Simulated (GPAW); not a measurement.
# The Se K edge of CuSe₂ with and without a core hole

CuSe₂ (space group Pnnm, No. 58); a = 5.025 Å, b = 6.194 Å and c = 3.745 Å. The absorbing Se atom has one Se at 2.33 Å and three Cu at 2.56 Å as nearest neighbours. GPAW gave the spectrum, with LDA and dipole transitions into the empty bands. Each line is drawn as a Gaussian of 2.33 eV full width that widens to 3.5 eV at 25 eV.

Both curves are for the same site and scaled to the same mean over the first 20 eV, so a change of the whole doesn't show. Each counts energy from its own Fermi level.

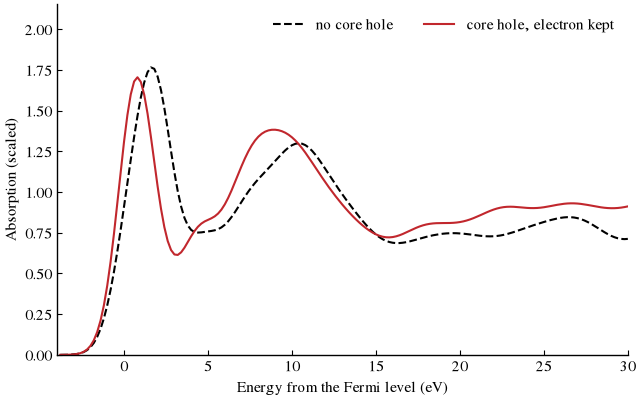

With the hole, the first 6 eV of the scaled curve hold 11 % less weight than without it. Point by point the curves differ by up to 41 % of the greatest height. In a metal the hole can pull levels below the Fermi level, where they fill and no longer absorb. A strong maximum moves from 1.7 to 0.8 eV. The holes repeat every 8.0 Å, close enough that they may still act on each other.

Values given without a source come from calculations.

Measured cost of the runs behind these results (GPAW, LDA, CuSe2, cutoff 430 eV), all on 4 MPI ranks of Intel Xeon Platinum 8559C (Emerald Rapids), shared host:

| run | atoms | k-mesh | spectrum's k-mesh | empty bands | core hole | wall time |
| --- | --- | --- | --- | --- | --- | --- |
| SCF | 6 | 5×4×7 | – | – | – | 18 s |
| core-level spectrum | 6 | 7×6×9 | 4×3×5 | 72 | – | 52 s |
| core-level spectrum | 24 | 3×3×3 | 3×3×3 | 279 | XCH | 10 min |
